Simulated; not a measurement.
SrDyO₃

The calculation's input:

```
crystal:
  lattice:
    - [4.372935, 0.0, 0.0]
    - [0.0, 4.372935, 0.0]
    - [0.0, 0.0, 4.372935]
  atoms:
    - { symbol: Dy, position: [0.497442, 0.50636, 0.498752], spin: 5.0 }
    - { symbol: Sr, position: [0.007014, 0.006116, -0.010645] }
    - { symbol: O, position: [0.504354, 0.501409, -0.015201] }
    - { symbol: O, position: [-0.003308, 0.504881, 0.504173] }
    - { symbol: O, position: [0.499719, -0.006822, 0.501975] }
hamiltonian:
  xc: pbe
  pseudopotentials: { kind: paw }
magnetization:
  spin_polarized: true
kpoints:
  mp_grid: { grid: [6, 6, 6] }
scf:
  occupations: { method: fermi_dirac, width: 0.05 }
output:
  forces: true
  stress: true
  eigenvalues: true
  write_density: true
  write_potential: true
  elf: true
  volumetric_format: npy
```

Run with:

```sh
dft run input.yaml --threads 2 --pin off --max-ram 5120MiB --backend cpu --events-out ev --progress --plain --runs-dir out
```

Below, planes, directions and counts refer to the conventional cell (a = 4.37 Å, b = 4.37 Å, c = 4.37 Å, α = 90.00°, β = 90.00°, γ = 90.00°).

Space group P1; a structure from a database of computed crystals, not necessarily the ambient phase; changed on purpose from its base cell (atoms moved at random by about 0.05 A); computed pressure about −6 GPa in this cell; the SCF solution may not be the lowest one; no Hubbard U on the f states and no spin–orbit coupling; the program warned that an open shell was started evenly filled; spin-polarised.

Computed with Kohn-Sham DFT of a periodic cell, PBE, built-in PAW.

In a PAW calculation such maps are meaningful between the atoms, not at the nuclei.

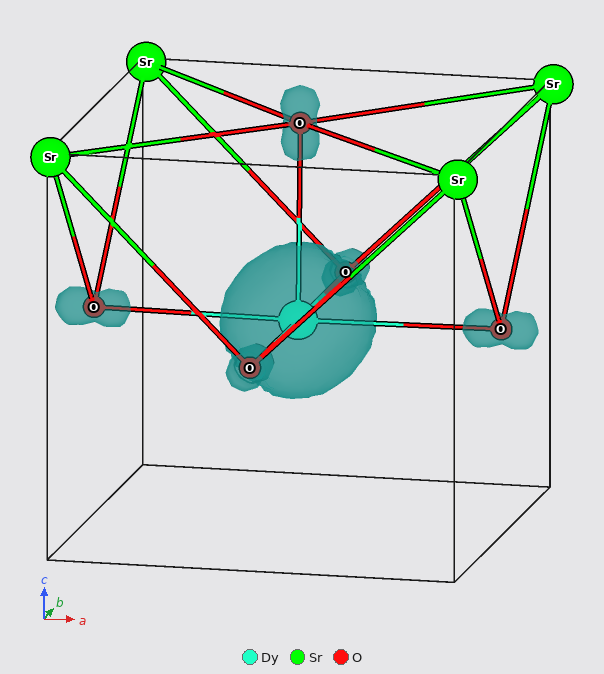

Figure 1. Isosurfaces of the magnetisation density (up minus down) at +0.3 (teal) and −0.3 e/Å³ (pink), seen slightly off an axis. Sticks mark near contacts.

**Which atoms carry the moments, and with what signs?**

The spin density sits on Dy: +5.2 μB in one cell of 5 atoms, with smaller moments on O (up to +0.24 μB): parallel moments, as they must be, since the calculation's own cell holds one magnetic site. The cell of the calculation (5 atoms) carries 6.0 μB of net spin moment. Only one sign reaches the isovalue.

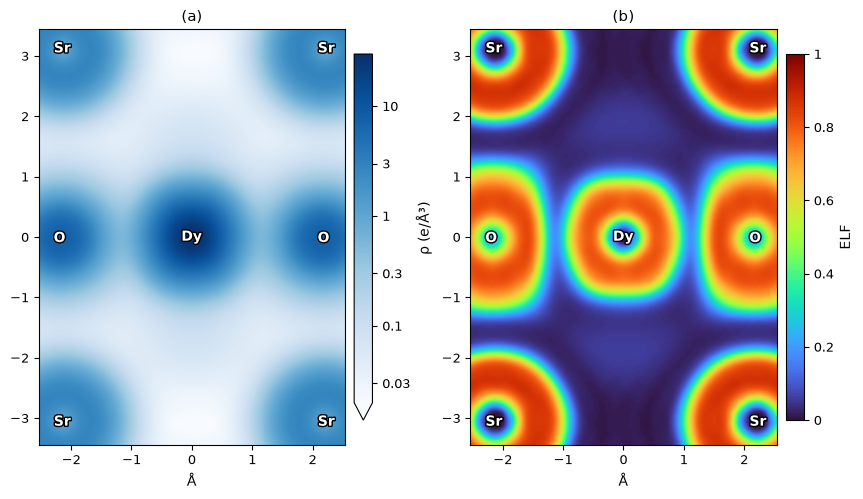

Figure 2. (a) valence electron density; (b) electron localisation function on the (011) plane of the conventional cell.

**Interpret the plot.**

- Atoms in the plane: Dy, Sr and O.
- Sr–O (3.04 Å): ρ is about 0.08 e/Å³ halfway; the ELF is about 0.05 at the midpoint; an ionic contact with no shared pair.
- Dy–O (2.18 Å): ρ is about 0.63 e/Å³ halfway; the ELF peaks at about 0.85 in the valence shell of O, 0.6 Å from its nucleus, and drops to about 0.20 between the two atoms: no localised pair shows between them.
- Sr–O (3.14 Å): ρ is about 0.07 e/Å³ halfway; the ELF is about 0.05 at the midpoint: a closed-shell, largely ionic contact.
- Between the atoms the lowest density in this plane is 0.02 e/Å³.
- The features right at Dy and Sr lie inside the PAW spheres, where the map follows smoothed inner orbitals and isn't to be read closely.

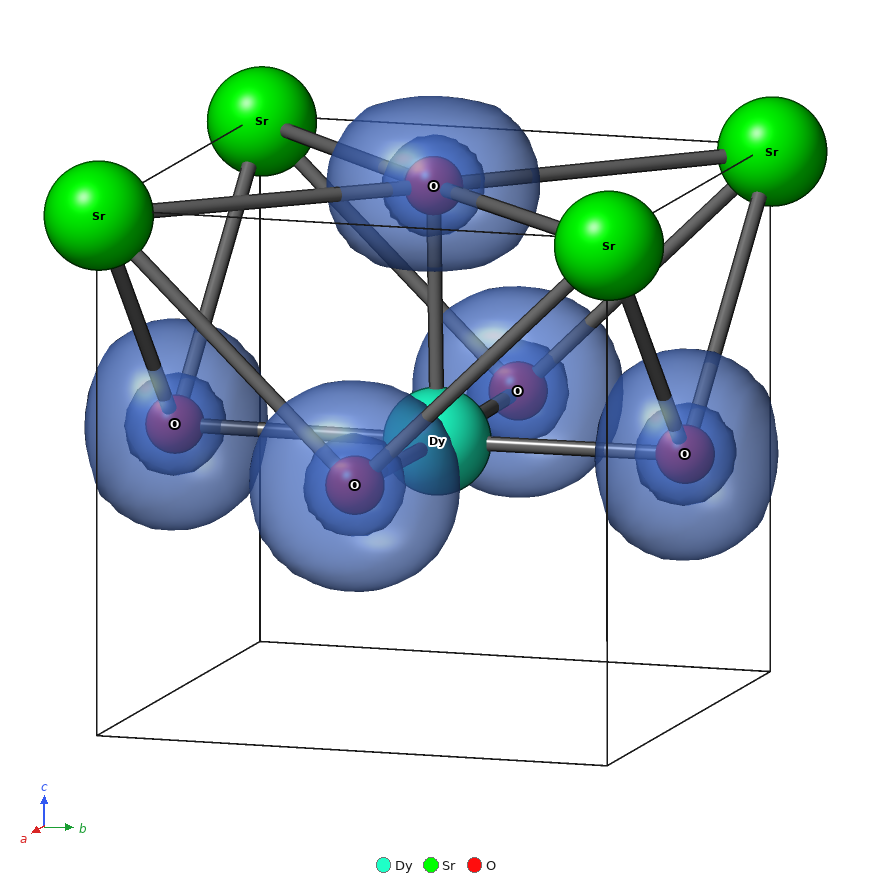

Figure 3. Isosurface of the electron localisation function at 0.75 (blue), seen slightly off an axis. Core shells and regions of very low density are left out. Sticks mark near contacts.

**Describe the localisation domains.**

The ELF exceeds this value in three regions wrapped around O (the valence shell of each), counted in one cell of 5 atoms. Regions shared between cells count once.


Dy–O (2.13 Å): the ELF peaks at about 0.80 in the valence shell of O, 0.6 Å from its nucleus, and drops to about 0.20 between the two atoms; no shared electron pair shows on this line. Sr–O (3.03 Å): the ELF is about 0.05 at the midpoint: a largely ionic contact.

Timing: the PBE single point behind this (5 atoms in its input) took 2.6 min of wall time on 2 threads of Intel Xeon at 2.5 GHz (Skylake/Cascade Lake), with a peak memory of 0.7 GiB. The host was shared, and the program was a development build.
